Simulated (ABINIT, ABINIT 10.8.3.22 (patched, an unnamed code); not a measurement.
**Li3OBr (Pm-3m): one start, several treatments of the self-energy**

How much does the gap of Li3OBr (Pm-3m) depend on the approximation to the self-energy?

Calculated with ABINIT 10.8.3.22 (patched build); LDA and many-body steps on it, plane waves.

**1. The structure**

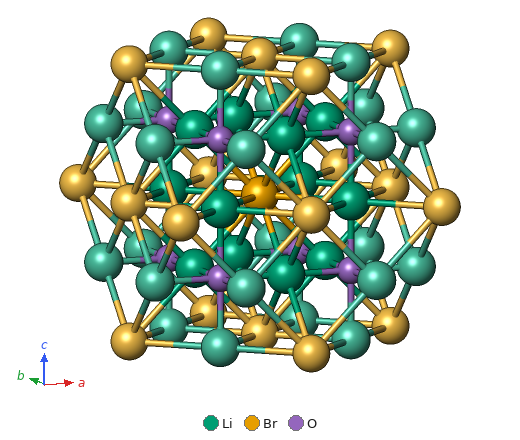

The starting structure, seen slightly off an axis (lithium teal, bromine orange, oxygen purple). Some periodic images of atoms are drawn too.

The cell and positions are those that the Materials Project relaxed with its own functionals (PBE, PBE+U or r2SCAN), kept fixed.

**2. Empty states on the mesh, 2×2×2 mesh, 121 bands**

This step: ABINIT 10.8.3.22 (patched build); DFT, LDA, plane waves, norm-conserving pseudopotentials.

The sums over transitions need many empty states on a uniform mesh; this step solves for them.

The input, run.abi:

```
acell 3*1.0 Angstrom
rprim 
  3.948643000000 0.000000000000 0.000000000000
  0.000000000000 3.948643000000 0.000000000000
  0.000000000000 0.000000000000 3.948643000000
ntypat 3
znucl 3 35 8
natom 5
typat 1 1 1 2 3
xred 
  0.500000000000 0.000000000000 0.000000000000
  0.000000000000 0.000000000000 0.500000000000
  0.000000000000 0.500000000000 0.000000000000
  0.500000000000 0.500000000000 0.500000000000
  0.000000000000 0.000000000000 0.000000000000
pp_dirpath "pseudos"
pseudos "Li.upf, Br.upf, O.upf"
ecut 36
ngkpt 2 2 2
nshiftk 1
shiftk 0 0 0
kptopt 1
chksymbreak 0
iscf -2
irdden 1
istwfk *1
nband 121
nbdbuf 10
tolwfr 1e-09
nstep 60
prtvol 0
indata_prefix "in"
outdata_prefix "out"
tmpdata_prefix "tmp"
```

On the command line:

```
$ abinit run.abi > log
```

Numbers of over 12 decimals in the logs are rounded to 6 here.

Log:

```text
.Version 10.8.3.22 of ABINIT. v10.8.2 released Aug 2026.

 Symmetries : space group Pm -3 m (#221); Bravais cP (primitive cubic)
[... echo of the input left out ...]
== DATASET  1 ==================================================================
-   mpi_nproc: 1, omp_nthreads: -1 (-1 if OMP is not activated)

--- !DatasetInfo
iteration_state: {dtset: 1, }
dimensions: {natom: 5, nkpt: 4, mband: 121, nsppol: 1, nspinor: 1, nspden: 1, mpw: 4337, }
cutoff_energies: {ecut:  36.0, pawecutdg:  -1.0, }
[...]
2.75119    2.75897    2.75897    2.75897    2.78200    2.78200    2.85223    2.87217
   2.87217    2.87217    2.91805    2.93663    2.93663    2.93664    2.97380    2.97402
   3.00223
 prteigrs : prtvol=0 or 1, do not print more k-points.

== END DATASET(S) ==============================================================
================================================================================

 -outvars: echo values of variables after computation  --------
            nband         121
             nkpt           4
          spgroup         221
 [... the other variables as echoed above ...]

 Calculation completed.
```

It took 47 s on 1 MPI rank of Arm Neoverse V2, shared host; peak memory 0.1 GiB.

Numbers from this step:

```
gap                                                           : 4.253 eV
k of the valence top                                          : 0.5, 0.5, 0
k of the conduction bottom                                    : 0.5, 0.5, 0
least direct gap                                              : 4.253 eV
k points computed                                             : 4
lowest point of the top converged band, above the valence top : 72.5167 eV
```

On this mesh the gap is 4.253 eV.

The density comes from a self-consistent run that is not shown.

**3. Screening, 2×2×2 mesh, 51 bands, screening to 114.3 eV**

The RPA dielectric matrix is built and inverted for each q.

This step: RPA screening on LDA, plane waves, norm-conserving pseudopotentials.

Changes to run.abi since step 2:

```diff
@@ -23,10 +23,11 @@
 chksymbreak 0
-iscf -2
-irdden 1
 istwfk *1
-nband 121
-nbdbuf 10
-tolwfr 1e-09
-nstep 60
-prtvol 0
+occopt 1
+irdwfk 1
+optdriver 3
+nband 51
+ecuteps 4.2
+inclvkb 2
+awtr 1
+symchi 1
 indata_prefix "in"
```

On the command line:

```
$ abinit run.abi > log
```

Log:

```text
.Version 10.8.3.22 of ABINIT. v10.8.2 released Aug 2026.

 Symmetries : space group Pm -3 m (#221); Bravais cP (primitive cubic)
[... echo of the input left out ...]
== DATASET  1 ==================================================================
-   mpi_nproc: 1, omp_nthreads: -1 (-1 if OMP is not activated)

--- !DatasetInfo
iteration_state: {dtset: 1, }
dimensions: {natom: 5, nkpt: 4, mband: 51, nsppol: 1, nspinor: 1, nspden: 1, mpw: 4337, }
cutoff_energies: {ecut:  36.0, pawecutdg:  -1.0, }
electrons: {nelect:   2.20000000E+01, charge:   0.00000000E+00, occopt:   1.00000000E+00, tsmear:   1.00000000E-02, }

 SCREENING: Calculation of the susceptibility and dielectric matrices

 Based on a program developped by R.W. Godby, V. Olevano, G. Onida, and L. Reining.
 Incorporated in ABINIT by V. Olevano, G.-M. Rignanese, and M. Torrent.
.Using double precision arithmetic ; gwpc =  8

[... cell and pseudopotentials left out ...]
--------------------------------------------------------------------------------

 ==== K-mesh for the wavefunctions ====
 Number of points in the irreducible wedge :     4
[... list of points left out ...]
 Together with 48 symmetry operations and time-reversal symmetry
 yields     8 points in the full Brillouin Zone.

 ==== Q-mesh for the screening function ====
 Number of points in the irreducible wedge :     4
[... list of points left out ...]
 Together with 48 symmetry operations and time-reversal symmetry
 yields     8 points in the full Brillouin Zone.

 setmesh: FFT mesh size selected  =    27x   27x   27
          total number of points  =        19683

 vcoul_init : cutoff-mode = AUXILIARY_FUNCTION
 q-points for optical limit:   1
     1)      0.000010    0.000020    0.000030

- screening: taking advantage of time-reversal symmetry
- Maximum band index for partially occupied states nbvw = 11
- Remaining bands to be divided among processors   nbcw = 40
- Number of bands treated by each node ~40

 Number of electrons calculated from density =   22.0000; Expected =   22.0000
 average of density, n =  0.052952
 r_s =    1.6520
 omega_plasma =   22.1971 [eV]

 calculating chi0 at frequencies [eV] :
  1    0.000000E+00    0.000000E+00
  2    0.000000E+00    2.219713E+01

--------------------------------------------------------------------------------
  q-point number  1        q = ( 0.000000, 0.000000, 0.000000) [r.l.u.]
--------------------------------------------------------------------------------
[... chi0 elements left out ...]
 For q-point:  0.000010 0.000020 0.000030
  dielectric constant =   4.4573
  dielectric constant without local fields =   5.0064

  Average fulfillment of the sum rule on Im[epsilon] for q-point    1 :     49.18  [%]
[... wings left out ...]
  q-point number  2        q = ( 0.500000, 0.000000, 0.000000) [r.l.u.]
--------------------------------------------------------------------------------
[... chi0 elements left out ...]
  Average fulfillment of the sum rule on Im[epsilon] for q-point    2 :     59.79  [%]

 [... 2 further q-points ...]
```

Wall time 6.4 s (1 MPI rank); peak memory 0.17 GiB.

Numbers from this step:

```yaml
eps_infinity_with_local_fields_on_this_mesh_along_the_program_s_q_direction: 4.457
the_same_without_local_fields: 5.006
plasma_frequency: 22.20 eV
plane_waves_in_the_screening_matrix: 171
```

Local fields lower ε∞ by 11 %. On a Γ-centred mesh this coarse the value itself is usually too large, while a short band sum pulls it down.

**4. G0W0, Godby-Needs plasmon pole**

The self-energy is evaluated for the states that the input lists, and the levels follow from it, in one-shot runs by the linearised quasiparticle equation.

This step: G0W0 on LDA, plane waves, norm-conserving pseudopotentials.

Changes to run.abi since step 3:

```diff
@@ -26,8 +26,17 @@
 irdwfk 1
-optdriver 3
+optdriver 4
 nband 51
+gwcalctyp 0
+ecutsigx 36
+symsigma 1
+nkptgw 2
+kptgw 
+  0.5000000000 0.5000000000 0.0000000000
+  0.0000000000 0.0000000000 0.0000000000
+bdgw 
+  10 13
+  9 14
 ecuteps 4.2
-inclvkb 2
-awtr 1
-symchi 1
+irdscr 1
+ppmodel 1
 indata_prefix "in"
```

On the command line:

```
$ abinit run.abi > log
```

Log:

```text
.Version 10.8.3.22 of ABINIT. v10.8.2 released Aug 2026.

 Symmetries : space group Pm -3 m (#221); Bravais cP (primitive cubic)
[... echo of the input left out ...]
== DATASET  1 ==================================================================
-   mpi_nproc: 1, omp_nthreads: -1 (-1 if OMP is not activated)

--- !DatasetInfo
iteration_state: {dtset: 1, }
dimensions: {natom: 5, nkpt: 4, mband: 51, nsppol: 1, nspinor: 1, nspden: 1, mpw: 4337, }
cutoff_energies: {ecut:  36.0, pawecutdg:  -1.0, }
electrons: {nelect:   2.20000000E+01, charge:   0.00000000E+00, occopt:   1.00000000E+00, tsmear:   1.00000000E-02, }

 SIGMA: Calculation of the GW corrections

 Based on a program developped by R.W. Godby, V. Olevano, G. Onida, and L. Reining.
 Incorporated in ABINIT by V. Olevano, G.-M. Rignanese, and M. Torrent.
.Using double precision arithmetic ; gwpc =  8

[... cell and pseudopotentials left out ...]
--------------------------------------------------------------------------------

 ==== K-mesh for the wavefunctions ====
 Number of points in the irreducible wedge :     4
[... list of points left out ...]
 Together with 48 symmetry operations and time-reversal symmetry
 yields     8 points in the full Brillouin Zone.

 ==== Q-mesh for screening function ====
 Number of points in the irreducible wedge :     4
[... list of points left out ...]
 Together with 48 symmetry operations and time-reversal symmetry
 yields     8 points in the full Brillouin Zone.

 vcoul_init : cutoff-mode = AUXILIARY_FUNCTION
 q-points for optical limit:   1
     1)      0.000010    0.000020    0.000030
 setmesh: FFT mesh size selected  =    45x   45x   45
          total number of points  =        91125

 Number of electrons calculated from density =   22.0000; Expected =   22.0000
 average of density, n =  0.052952
 r_s =    1.6520
 omega_plasma =   22.1971 [eV]

 === KS Band Gaps ===
  >>>> For spin  1
   Minimum direct gap =   4.2527 [eV], located at k-point      :   0.5000  0.5000  0.0000
   Fundamental gap    =   4.2527 [eV], Top of valence bands at :   0.5000  0.5000  0.0000
                                       Bottom of conduction at :   0.5000  0.5000  0.0000
 SIGMA fundamental parameters:
 PLASMON POLE MODEL  1
 number of plane-waves for SigmaX                 4337
 number of plane-waves for SigmaC and W            171
 number of plane-waves for wavefunctions          4337
 number of bands                                    51
 number of independent spin polarizations            1
 number of spinorial components                      1
 number of k-points in IBZ                           4
 number of q-points in IBZ                           4
 number of symmetry operations                      48
 number of k-points in BZ                            8
 number of q-points in BZ                            8
 number of frequencies for dSigma/dE                 9
 frequency step for dSigma/dE [eV]                0.25
 number of omega for Sigma on real axis              0
 max omega for Sigma on real axis  [eV]           0.00
 zcut for avoiding poles [eV]                     0.10

 EPSILON^-1 parameters (SCR file):
 dimension of the eps^-1 matrix on file            171
 dimension of the eps^-1 matrix used               171
 number of plane-waves for wavefunctions          4337
 number of bands                                    51
 number of q-points in IBZ                           4
 number of frequencies                               2
 number of real frequencies                          1
 number of imag frequencies                          1

 matrix elements of self-energy operator (all in [eV])

 Perturbative Calculation

--- !SelfEnergy_ee
iteration_state: {dtset: 1, }
kpoint     : [   0.500,    0.500,    0.000, ]
spin       : 1
KS_gap     :    4.253
QP_gap     :    5.981
Delta_QP_KS:    1.728
data: !SigmaeeData |
     Band     E0 <VxcDFT>   SigX SigC(E0)      Z dSigC/dE  Sig(E)    E-E0       E
       10   1.879 -17.936 -22.847   4.383   0.771  -0.297 -18.343  -0.407   1.473
       11   1.879 -17.936 -22.847   4.383   0.771  -0.297 -18.343  -0.407   1.473
       12   6.132  -8.594  -3.577  -3.440   0.838  -0.193  -7.272   1.322   7.454
       13   7.831 -10.111  -5.108  -3.367   0.833  -0.201  -8.749   1.362   9.193

--- !SelfEnergy_ee
iteration_state: {dtset: 1, }
kpoint     : [   0.000,    0.000,    0.000, ]
spin       : 1
KS_gap     :    4.876
QP_gap     :    6.636
Delta_QP_KS:    1.760
data: !SigmaeeData |
     Band     E0 <VxcDFT>   SigX SigC(E0)      Z dSigC/dE  Sig(E)    E-E0       E
        9   1.464 -16.850 -21.555   4.106   0.776  -0.288 -17.315  -0.465   0.999
       10   1.464 -16.850 -21.555   4.106   0.776  -0.288 -17.315  -0.465   0.999
       11   1.464 -16.850 -21.555   4.106   0.776  -0.288 -17.315  -0.465   0.999
       12   6.340 -10.237  -5.215  -3.465   0.831  -0.203  -8.942   1.295   7.635
       13   8.012  -8.680  -3.736  -3.475   0.836  -0.196  -7.452   1.228   9.240
       14   8.012  -8.680  -3.736  -3.475   0.836  -0.196  -7.452   1.228   9.240

== END DATASET(S) ==============================================================
================================================================================

 -outvars: echo values of variables after computation  --------
           etotal      0.0000000000E+00
            nband          51
             nkpt           4
          spgroup         221
 [... the other variables as echoed above ...]

 Calculation completed.
```

It took 5.4 s on 1 MPI rank; peak memory 0.19 GiB.

Numbers from this step:

```yaml
g0w0_gap_on_the_points_computed: 5.981 eV
starting_gap_on_the_mesh: 4.253 eV
k_of_the_valence_top: 0.5, 0.5, 0
k_of_the_conduction_bottom: 0.5, 0.5, 0
z_at_the_valence_top: 0.771
z_at_the_conduction_bottom: 0.838
least_direct_g0w0_gap_on_the_computed_points: 5.981 eV
```

The gap on the mesh goes from 4.25 eV to 5.98 eV, a correction of +1.73 eV.

**5. G0W0, von der Linden-Horsch plasmon pole**

Changes to run.abi since step 4:

```diff
@@ -40,3 +40,3 @@
 irdscr 1
-ppmodel 1
+ppmodel 3
 indata_prefix "in"
```

On the command line:

```
$ abinit run.abi > log
```

Log:

```text
.Version 10.8.3.22 of ABINIT. v10.8.2 released Aug 2026.

 Symmetries : space group Pm -3 m (#221); Bravais cP (primitive cubic)
[... echo of the input left out ...]
== DATASET  1 ==================================================================
-   mpi_nproc: 1, omp_nthreads: -1 (-1 if OMP is not activated)

--- !DatasetInfo
iteration_state: {dtset: 1, }
dimensions: {natom: 5, nkpt: 4, mband: 51, nsppol: 1, nspinor: 1, nspden: 1, mpw: 4337, }
cutoff_energies: {ecut:  36.0, pawecutdg:  -1.0, }
electrons: {nelect:   2.20000000E+01, charge:   0.00000000E+00, occopt:   1.00000000E+00, tsmear:   1.00000000E-02, }

 SIGMA: Calculation of the GW corrections

 Based on a program developped by R.W. Godby, V. Olevano, G. Onida, and L. Reining.
 Incorporated in ABINIT by V. Olevano, G.-M. Rignanese, and M. Torrent.
.Using double precision arithmetic ; gwpc =  8

[... cell and pseudopotentials left out ...]
--------------------------------------------------------------------------------

 ==== K-mesh for the wavefunctions ====
 Number of points in the irreducible wedge :     4
[... list of points left out ...]
 Together with 48 symmetry operations and time-reversal symmetry
 yields     8 points in the full Brillouin Zone.

 ==== Q-mesh for screening function ====
 Number of points in the irreducible wedge :     4
[... list of points left out ...]
 Together with 48 symmetry operations and time-reversal symmetry
 yields     8 points in the full Brillouin Zone.

 vcoul_init : cutoff-mode = AUXILIARY_FUNCTION
 q-points for optical limit:   1
     1)      0.000010    0.000020    0.000030
 setmesh: FFT mesh size selected  =    45x   45x   45
          total number of points  =        91125

 Number of electrons calculated from density =   22.0000; Expected =   22.0000
[...]
number of omega for Sigma on real axis              0
 max omega for Sigma on real axis  [eV]           0.00
 zcut for avoiding poles [eV]                     0.10

 EPSILON^-1 parameters (SCR file):
 dimension of the eps^-1 matrix on file            171
 dimension of the eps^-1 matrix used               171
 number of plane-waves for wavefunctions          4337
 number of bands                                    51
 number of q-points in IBZ                           4
 number of frequencies                               2
 number of real frequencies                          1
 number of imag frequencies                          1

 matrix elements of self-energy operator (all in [eV])

 Perturbative Calculation

--- !SelfEnergy_ee
iteration_state: {dtset: 1, }
kpoint     : [   0.500,    0.500,    0.000, ]
spin       : 1
KS_gap     :    4.253
QP_gap     :    5.960
Delta_QP_KS:    1.707
data: !SigmaeeData |
     Band     E0 <VxcDFT>   SigX SigC(E0)      Z dSigC/dE  Sig(E)    E-E0       E
       10   1.879 -17.936 -22.847   4.282   0.842  -0.188 -18.466  -0.529   1.350
       11   1.879 -17.936 -22.847   4.282   0.842  -0.188 -18.466  -0.529   1.350
       12   6.132  -8.594  -3.577  -3.677   0.879  -0.138  -7.416   1.177   7.309
[...]
--- !SelfEnergy_ee
iteration_state: {dtset: 1, }
kpoint     : [   0.000,    0.000,    0.000, ]
spin       : 1
KS_gap     :    4.876
QP_gap     :    6.713
Delta_QP_KS:    1.837
data: !SigmaeeData |
     Band     E0 <VxcDFT>   SigX SigC(E0)      Z dSigC/dE  Sig(E)    E-E0       E
[...]
13   8.012  -8.680  -3.736  -3.679   0.878  -0.139  -7.569   1.111   9.123
       14   8.012  -8.680  -3.736  -3.679   0.878  -0.139  -7.569   1.111   9.123

== END DATASET(S) ==============================================================
================================================================================

 -outvars: echo values of variables after computation  --------
           etotal      0.0000000000E+00
            nband          51
             nkpt           4
          spgroup         221
 [... the other variables as echoed above ...]

 Calculation completed.
```

It took 3.6 s on 1 MPI rank; peak memory 0.19 GiB.

Numbers from this step:

- G0W0 gap on the points computed: 5.959 eV
- starting gap on the mesh: 4.253 eV
- k of the valence top: 0.5, 0.5, 0
- k of the conduction bottom: 0.5, 0.5, 0
- Z at the valence top: 0.842
- Z at the conduction bottom: 0.879
- least direct G0W0 gap on the computed points: 5.959 eV

Against G0W0 in ABINIT (2×2×2 mesh, 51 bands, screening to 114.3 eV, Godby-Needs plasmon pole), the gap moves by −0.022 eV.

**6. G0W0, Hybertsen-Louie plasmon pole**

Changes to run.abi since step 5:

```diff
@@ -40,3 +40,3 @@
 irdscr 1
-ppmodel 3
+ppmodel 2
 indata_prefix "in"
```

On the command line:

```
$ abinit run.abi > log
```

Log:

```text
.Version 10.8.3.22 of ABINIT. v10.8.2 released Aug 2026.

 Symmetries : space group Pm -3 m (#221); Bravais cP (primitive cubic)
[... echo of the input left out ...]
== DATASET  1 ==================================================================
-   mpi_nproc: 1, omp_nthreads: -1 (-1 if OMP is not activated)

--- !DatasetInfo
iteration_state: {dtset: 1, }
dimensions: {natom: 5, nkpt: 4, mband: 51, nsppol: 1, nspinor: 1, nspden: 1, mpw: 4337, }
cutoff_energies: {ecut:  36.0, pawecutdg:  -1.0, }
[...]
Band     E0 <VxcDFT>   SigX SigC(E0)      Z dSigC/dE  Sig(E)    E-E0       E
[...]
13   8.012  -8.680  -3.736  -3.606   0.874  -0.144  -7.510   1.170   9.182
       14   8.012  -8.680  -3.736  -3.606   0.874  -0.144  -7.510   1.170   9.182

== END DATASET(S) ==============================================================
================================================================================

 -outvars: echo values of variables after computation  --------
           etotal      0.0000000000E+00
            nband          51
             nkpt           4
          spgroup         221
 [... the other variables as echoed above ...]

 Calculation completed.
```

Run time: 5.4 s. Hardware: 1 MPI rank; peak memory 0.19 GiB.

This step gave:

```yaml
g0w0_gap_on_the_points_computed: 6.128 eV
starting_gap_on_the_mesh: 4.253 eV
k_of_the_valence_top: 0.5, 0.5, 0
k_of_the_conduction_bottom: 0.5, 0.5, 0
least_direct_g0w0_gap_on_the_computed_points: 6.128 eV
```

Against G0W0 in ABINIT (2×2×2 mesh, 51 bands, screening to 114.3 eV, Godby-Needs plasmon pole), the gap moves by +0.147 eV.

(Continued in part 2 of 2.)

[Paths, hosts, dates, memory and timing lines, banners, echoed tables and standing remarks are left out of the program output.]

[Logs are printed without paths, hosts, clocks, repeated set-up lines and the standing remarks that a program may print on its own settings, such as how far it seeks lower states.]

[Runs of the session that timed out or met a known fault of the program may be left out.]

[Hosts, paths, dates, database ids (printed as entryN), source tags and the programs' standing remarks are cut or masked in the printed files.]

[G0W0 gaps are taken among the corrected bands and points alone; a level outside them can change the order at an edge.]

[Where the unnamed code stands beside ABINIT at settings called matched, ABINIT's density can come from a denser mesh and the files from another edition; pairs whose starting gaps differed by over 0.03 eV were left out, so agreement reads better than it is.]
